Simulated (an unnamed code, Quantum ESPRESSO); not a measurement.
# Quantum ESPRESSO and the unnamed code on the carriers of SrO

Aim: do two plane-wave programs agree on the gap, masses and deformation potentials of SrO?

Program: Quantum ESPRESSO 7.5 and the unnamed code. Level of theory: DFT LDA, scalar-relativistic, plane waves, PseudoDojo norm-conserving pseudopotentials. Results are calculated unless marked as measured.

## (1) Starting point

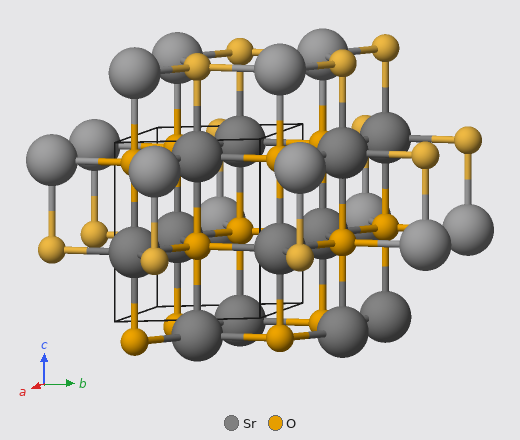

Start, viewed slightly off an axis; strontium grey, oxygen orange. 2×2×1 cells are drawn. Some periodic images of atoms are drawn too.

## (2) Ground state, Quantum ESPRESSO

The self-consistent density of the unstrained cell, on which its band runs build.

Contents of scf.in:

```
 &control
    calculation='scf',
    prefix='x',
    outdir='./tmp',
    pseudo_dir='./pseudo',
    tprnfor=.true.,
    tstress=.true.,
 /
 &system
    ibrav=0,
    nat=4,
    ntyp=2,
    ecutwfc=84.0,
    occupations='fixed',
    nbnd=18,
 /
 &electrons
    conv_thr=1.0d-12,
    mixing_beta=0.7,
    electron_maxstep=100,
 /
ATOMIC_SPECIES
 Sr     87.6200  Sr.upf
 O      15.9990  O.upf
CELL_PARAMETERS angstrom
     4.186757247    0.000000000    0.000000000
    -2.093378623    3.625838136    0.000000000
     0.000000000    0.000000000    5.046337504
ATOMIC_POSITIONS crystal
 Sr     0.333333333   0.666666667   0.937500000
 Sr     0.666666667   0.333333333   0.437500000
 O      0.333333333   0.666666667   0.437500000
 O      0.666666667   0.333333333   0.937500000
K_POINTS automatic
 6 6 6 0 0 0
```

Launch:

```bash
> OMP_NUM_THREADS=1 mpirun -n 4 pw.x -nk 4 -in scf.in > scf.out
```

What it wrote:

```text
Program PWSCF v.7.5

     This program is part of the open-source Quantum ESPRESSO suite
     for quantum simulation of materials; please cite
         "P. Giannozzi et al., J. Phys.:Condens. Matter 21 395502 (2009);
         "P. Giannozzi et al., J. Phys.:Condens. Matter 29 465901 (2017);
         "P. Giannozzi et al., J. Chem. Phys. 152 154105 (2020);
     in publications or presentations arising from this work. More details at

     Message from routine setup:
     using ibrav=0 with symmetry is DISCOURAGED, use correct ibrav instead

     G-vector sticks info
     --------------------
     sticks:   dense  smooth     PW     G-vecs:    dense   smooth      PW
     Sum        1453    1453    421                53707    53707    8177

     Using Slab Decomposition

     bravais-lattice index     =            0
     lattice parameter (alat)  =       7.9118  a.u.
     unit-cell volume          =     516.9626 (a.u.)^3
     number of atoms/cell      =            4
     number of atomic types    =            2
     number of electrons       =        32.00
     number of Kohn-Sham states=           18
     kinetic-energy cutoff     =      84.0000  Ry
     charge density cutoff     =     336.0000  Ry
     scf convergence threshold =      1.0E-12
     mixing beta               =       0.7000
     number of iterations used =            8  plain     mixing
     Exchange-correlation= SLA  PW   NOGX NOGC
                           (   1   4   0   0   0   0   0)

     celldm(1)=   7.911825  celldm(2)=   0.000000  celldm(3)=   0.000000
     celldm(4)=   0.000000  celldm(5)=   0.000000  celldm(6)=   0.000000

     crystal axes: (cart. coord. in units of alat)
               a(1) = (   1.000000   0.000000   0.000000 )
               a(2) = (  -0.500000   0.866025   0.000000 )
               a(3) = (   0.000000   0.000000   1.205309 )

     reciprocal axes: (cart. coord. in units 2 pi/alat)
               b(1) = (  1.000000  0.577350 -0.000000 )
               b(2) = (  0.000000  1.154701  0.000000 )
               b(3) = (  0.000000 -0.000000  0.829663 )

     PseudoPot. # 1 for Sr read from file:
     ./pseudo/Sr.upf
     Pseudo is Norm-conserving + core correction, Zval = 10.0
     Using radial grid of 1812 points,  6 beta functions with:
                l(1) =   0
                l(2) =   0
                l(3) =   1
                l(4) =   1
                l(5) =   2
                l(6) =   2

     PseudoPot. # 2 for O  read from file:
     ./pseudo/O.upf
     Pseudo is Norm-conserving + core correction, Zval =  6.0
     Using radial grid of  926 points,  5 beta functions with:
                l(1) =   0
                l(2) =   0
                l(3) =   1
                l(4) =   1
                l(5) =   2

     atomic species   valence    mass     pseudopotential
     Sr               10.00    87.62000     Sr( 1.00)
     O                 6.00    15.99900     O ( 1.00)

     12 Sym. Ops. (no inversion) found ( 6 have fractional translation)

   Cartesian axes

     site n.     atom                  positions (alat units)
         1        Sr     tau(   1) = (  -0.0000000   0.5773503   1.1299775  )
         2        Sr     tau(   2) = (   0.5000000   0.2886751   0.5273228  )
         3        O      tau(   3) = (  -0.0000000   0.5773503   0.5273228  )
         4        O      tau(   4) = (   0.5000000   0.2886751   1.1299775  )

     number of k points=    28
                       cart. coord. in units 2pi/alat
        k(    1) = (   0.0000000   0.0000000   0.0000000), wk =   0.0092593
        k(    2) = (   0.0000000   0.0000000   0.1382771), wk =   0.0185185
        k(    3) = (   0.0000000   0.0000000   0.2765542), wk =   0.0185185
        k(    4) = (   0.0000000   0.0000000  -0.4148313), wk =   0.0092593
        k(    5) = (   0.0000000   0.1924501   0.0000000), wk =   0.0555556
        k(    6) = (   0.0000000   0.1924501   0.1382771), wk =   0.1111111
        k(    7) = (   0.0000000   0.1924501   0.2765542), wk =   0.1111111
        k(    8) = (   0.0000000   0.1924501  -0.4148313), wk =   0.0555556
        k(    9) = (   0.0000000   0.3849002   0.0000000), wk =   0.0555556
        k(   10) = (   0.0000000   0.3849002   0.1382771), wk =   0.1111111
        k(   11) = (   0.0000000   0.3849002   0.2765542), wk =   0.1111111
        k(   12) = (   0.0000000   0.3849002  -0.4148313), wk =   0.0555556
        k(   13) = (   0.0000000  -0.5773503   0.0000000), wk =   0.0277778
        k(   14) = (   0.0000000  -0.5773503   0.1382771), wk =   0.0555556
        k(   15) = (   0.0000000  -0.5773503   0.2765542), wk =   0.0555556
        k(   16) = (   0.0000000  -0.5773503  -0.4148313), wk =   0.0277778
[...]
k(   21) = (   0.1666667   0.4811252   0.0000000), wk =   0.1111111
        k(   22) = (   0.1666667   0.4811252   0.1382771), wk =   0.2222222
        k(   23) = (   0.1666667   0.4811252   0.2765542), wk =   0.2222222
        k(   24) = (   0.1666667   0.4811252  -0.4148313), wk =   0.1111111
        k(   25) = (   0.3333333   0.5773503   0.0000000), wk =   0.0185185
        k(   26) = (   0.3333333   0.5773503   0.1382771), wk =   0.0370370
        k(   27) = (   0.3333333   0.5773503   0.2765542), wk =   0.0370370
        k(   28) = (   0.3333333   0.5773503  -0.4148313), wk =   0.0185185

     Dense  grid:    53707 G-vectors     FFT dimensions: (  48,  48,  60)

     Initial potential from superposition of free atoms

     starting charge      31.9858, renormalised to      32.0000
     Starting wfcs are   18 randomized atomic wfcs

     per-process dynamical memory:    47.8 Mb

     Self-consistent Calculation

     iteration #  1     ecut=    84.00 Ry     beta= 0.70
     Davidson diagonalization with overlap
     ethr =  1.00E-02,  avg # of iterations =  5.3

     total energy              =    -202.77407610 Ry
     estimated scf accuracy    <       1.58491999 Ry

     iteration #  2     ecut=    84.00 Ry     beta= 0.70
     Davidson diagonalization with overlap
     ethr =  4.95E-03,  avg # of iterations =  4.4

     total energy              =    -202.65409011 Ry
     estimated scf accuracy    <       5.21844897 Ry

     iteration #  3     ecut=    84.00 Ry     beta= 0.70
     Davidson diagonalization with overlap
     ethr =  4.95E-03,  avg # of iterations =  3.5

     total energy              =    -203.60782532 Ry
     estimated scf accuracy    <       0.03054639 Ry

     iteration #  4     ecut=    84.00 Ry     beta= 0.70
     Davidson diagonalization with overlap
     ethr =  9.55E-05,  avg # of iterations =  3.1

     total energy              =    -203.61391786 Ry
[...]
ethr =  7.04E-07,  avg # of iterations =  3.4

     total energy              =    -203.61413786 Ry
     estimated scf accuracy    <       0.00001099 Ry

     iteration #  8     ecut=    84.00 Ry     beta= 0.70
     Davidson diagonalization with overlap
     ethr =  3.43E-08,  avg # of iterations =  2.9

     total energy              =    -203.61413666 Ry
     estimated scf accuracy    <       0.00000597 Ry

     iteration #  9     ecut=    84.00 Ry     beta= 0.70
     Davidson diagonalization with overlap
     ethr =  1.86E-08,  avg # of iterations =  2.5

     total energy              =    -203.61413812 Ry
     estimated scf accuracy    <       0.00000016 Ry

     iteration # 10     ecut=    84.00 Ry     beta= 0.70
     Davidson diagonalization with overlap
     ethr =  4.99E-10,  avg # of iterations =  2.8

     total energy              =    -203.61413817 Ry
     estimated scf accuracy    <          1.7E-09 Ry

     iteration # 11     ecut=    84.00 Ry     beta= 0.70
     Davidson diagonalization with overlap
     ethr =  5.36E-12,  avg # of iterations =  4.3

     total energy              =    -203.61413817 Ry
     estimated scf accuracy    <          5.2E-10 Ry

     iteration # 12     ecut=    84.00 Ry     beta= 0.70
     Davidson diagonalization with overlap
     ethr =  1.63E-12,  avg # of iterations =  1.1

     total energy              =    -203.61413817 Ry
     estimated scf accuracy    <          2.8E-10 Ry

     iteration # 13     ecut=    84.00 Ry     beta= 0.70
     Davidson diagonalization with overlap
     ethr =  8.86E-13,  avg # of iterations =  3.0

     total energy              =    -203.61413817 Ry
     estimated scf accuracy    <          1.1E-10 Ry

     iteration # 14     ecut=    84.00 Ry     beta= 0.70
     Davidson diagonalization with overlap
     ethr =  3.42E-13,  avg # of iterations =  2.0

     total energy              =    -203.61413817 Ry
     estimated scf accuracy    <          1.3E-11 Ry

     iteration # 15     ecut=    84.00 Ry     beta= 0.70
     Davidson diagonalization with overlap
     ethr =  1.00E-13,  avg # of iterations =  2.0

     End of self-consistent calculation

          k = 0.0000 0.0000 0.0000 (  6723 PWs)   bands (ev):

   -25.6753 -25.4517  -8.5013  -8.4701  -8.3912  -7.8775  -7.8775  -7.5040
    -7.5040  -7.2777   5.0811   5.0811   5.3268   5.3268   6.0503   6.2436
     8.8978  12.4355

          k = 0.0000 0.0000 0.1383 (  6718 PWs)   bands (ev):

   -25.6602 -25.4665  -8.9821  -8.7283  -7.8525  -7.8525  -7.7688  -7.5289
    -7.5289  -7.0161   5.0604   5.0604   5.2774   5.2774   5.7780   5.8174
     9.1885  12.8422

          k = 0.0000 0.0000 0.2766 (  6748 PWs)   bands (ev):

   -25.6190 -25.5071  -9.2833  -9.1083  -7.7841  -7.7841  -7.5971  -7.5971
    -7.1139  -6.6886   5.0359   5.0359   5.1519   5.1657   5.1657   5.2304
     9.8073  11.6624

          k = 0.0000 0.0000-0.4148 (  6736 PWs)   bands (ev):

   -25.5629 -25.5629  -9.3207  -9.3207  -7.6906  -7.6906  -7.6906  -7.6906
    -6.6981  -6.6981   4.9149   4.9149   5.0678   5.0678   5.0678   5.0678
    10.6301  10.6301

          k = 0.0000 0.1925 0.0000 (  6710 PWs)   bands (ev):

   -25.6560 -25.4586  -9.0174  -8.9067  -8.3228  -7.9258  -7.5011  -7.3407
    -7.3280  -7.0527   4.9312   5.2804   5.3036   5.4796   6.0155   6.1704
     9.6597  12.1721

          k = 0.0000 0.1925 0.1383 (  6727 PWs)   bands (ev):

   -25.6425 -25.4716  -9.2666  -9.0887  -8.0357  -7.8977  -7.5299  -7.3716
    -7.2005  -6.8568   4.8981   5.2255   5.2566   5.4340   5.7568   5.7969
     9.9074  12.3483

          k = 0.0000 0.1925 0.2766 (  6755 PWs)   bands (ev):

   -25.6059 -25.5071  -9.5262  -9.3946  -7.8208  -7.7336  -7.6083  -7.4444
    -6.8484  -6.5640   4.7826   4.9661   5.2244   5.2624   5.3288   5.3322
    10.4501  11.9650

          k = 0.0000 0.1925-0.4148 (  6732 PWs)   bands (ev):

   -25.5562 -25.5562  -9.5710  -9.5710  -7.7149  -7.7149  -7.5619  -7.5619
    -6.5422  -6.5422   4.7008   4.7008   5.1592   5.1592   5.2459   5.2459
    11.1543  11.1543

          k = 0.0000 0.3849 0.0000 (  6716 PWs)   bands (ev):

[...]
10.6742  11.3855

          k = 0.0000 0.3849 0.1383 (  6741 PWs)   bands (ev):

[...]
10.8064  11.5270

          k = 0.0000 0.3849 0.2766 (  6727 PWs)   bands (ev):

[...]
11.1129  11.6732

          k = 0.0000 0.3849-0.4148 (  6736 PWs)   bands (ev):

[...]
11.4704  11.4704

          k = 0.0000-0.5774 0.0000 (  6692 PWs)   bands (ev):

[...]
10.5150  11.0386

          k = 0.0000-0.5774 0.1383 (  6712 PWs)   bands (ev):

[...]
10.6090  11.1717

          k = 0.0000-0.5774 0.2766 (  6712 PWs)   bands (ev):

[...]
10.8637  11.3311

          k = 0.0000-0.5774-0.4148 (  6724 PWs)   bands (ev):

[...]
11.1801  11.1801

          k = 0.1667 0.2887 0.0000 (  6737 PWs)   bands (ev):

[...]
k = 0.1667 0.2887 0.1383 (  6720 PWs)   bands (ev):

[...]
k = 0.1667 0.2887 0.2766 (  6729 PWs)   bands (ev):

[...]
k = 0.1667 0.2887-0.4148 (  6756 PWs)   bands (ev):

[...]
k = 0.1667 0.4811 0.0000 (  6714 PWs)   bands (ev):

[...]
10.2616  10.2954

          k = 0.1667 0.4811 0.1383 (  6714 PWs)   bands (ev):

[...]
10.3940  10.5162

          k = 0.1667 0.4811 0.2766 (  6707 PWs)   bands (ev):

[...]
10.6589  10.9622

          k = 0.1667 0.4811-0.4148 (  6714 PWs)   bands (ev):

[...]
10.9648  10.9648

          k = 0.3333 0.5774 0.0000 (  6732 PWs)   bands (ev):

   -25.5355 -25.5355  -9.7158  -9.7158  -8.2311  -7.8219  -7.8219  -7.5793
    -6.2430  -6.2430   5.2492   5.2492   5.9278   5.9350   5.9350   6.2076
     9.8135   9.8431

          k = 0.3333 0.5774 0.1383 (  6699 PWs)   bands (ev):

   -25.5349 -25.5349  -9.8489  -9.8489  -8.1899  -7.6668  -7.6668  -7.6257
    -6.1846  -6.1846   5.1466   5.1466   5.6765   5.6765   5.9140   6.1293
     9.9462  10.0822

          k = 0.3333 0.5774 0.2766 (  6672 PWs)   bands (ev):

   -25.5335 -25.5335 -10.0658 -10.0658  -8.0758  -7.7503  -7.4260  -7.4260
    -6.0397  -6.0397   4.7677   4.7677   5.3850   5.3850   5.8912   5.9893
    10.2287  10.5524

          k = 0.3333 0.5774-0.4148 (  6690 PWs)   bands (ev):

   -25.5328 -25.5328 -10.1582 -10.1582  -7.9157  -7.9157  -7.3323  -7.3323
    -5.9522  -5.9522   4.5222   4.5222   5.3140   5.3140   5.9037   5.9037
    10.5589  10.5589

     highest occupied, lowest unoccupied level (ev):     6.2436    8.8978

!    total energy              =    -203.61413817 Ry
     estimated scf accuracy    <          1.1E-14 Ry

     The total energy is the sum of the following terms:
     one-electron contribution =     -54.21385080 Ry
     hartree contribution      =      42.98218037 Ry
     xc contribution           =     -50.17857547 Ry
     ewald contribution        =    -142.20389228 Ry

     convergence has been achieved in  15 iterations

     Forces acting on atoms (cartesian axes, Ry/au):

     atom    1 type  1   force =     0.00000000   -0.00000000   -0.00000038
     atom    2 type  1   force =    -0.00000000   -0.00000000   -0.00000038
     atom    3 type  2   force =     0.00000000    0.00000000    0.00000038
     atom    4 type  2   force =     0.00000000    0.00000000    0.00000038

     Total force =     0.000001     Total SCF correction =     0.000000

     Computing stress (Cartesian axis) and pressure

          total   stress  (Ry/bohr**3)                   (kbar)     P=       -0.17
  -0.00000101   0.00000000   0.00000000           -0.15        0.00        0.00
   0.00000000  -0.00000101  -0.00000000            0.00       -0.15       -0.00
   0.00000000  -0.00000000  -0.00000150            0.00       -0.00       -0.22

     Writing all to output data dir ./tmp/x.save/ :
     XML data file, charge density, pseudopotentials, collected wavefunctions

   JOB DONE.
```

Run time: 20 s. Hardware: 4 MPI ranks of Arm Neoverse V2, shared host; peak memory 0.1 GiB; 78 s of CPU time.

This step gave:

```yaml
free_energy: -2770.3115 eV
energy_per_atom: -692.5779 eV
volume_per_atom: 19.15 Å³
pressure: -0.01733 GPa
gap_on_the_ground_state_mesh: 2.654 eV
```

At this level the gap is 2.65 eV on the k-mesh of the self-consistent run, which can miss the band edges.

(Continued in part 2 of 5.)

[Launcher and loader lines and one remark on files are left out of these logs.]

[Logs are printed without paths, hosts, clocks, repeated set-up lines and the standing remarks that a program may print on its own settings, such as how far it seeks lower states.]

[Hosts, paths, dates, database ids (printed as entryN), source tags and the programs' standing remarks are cut or masked in the printed files.]
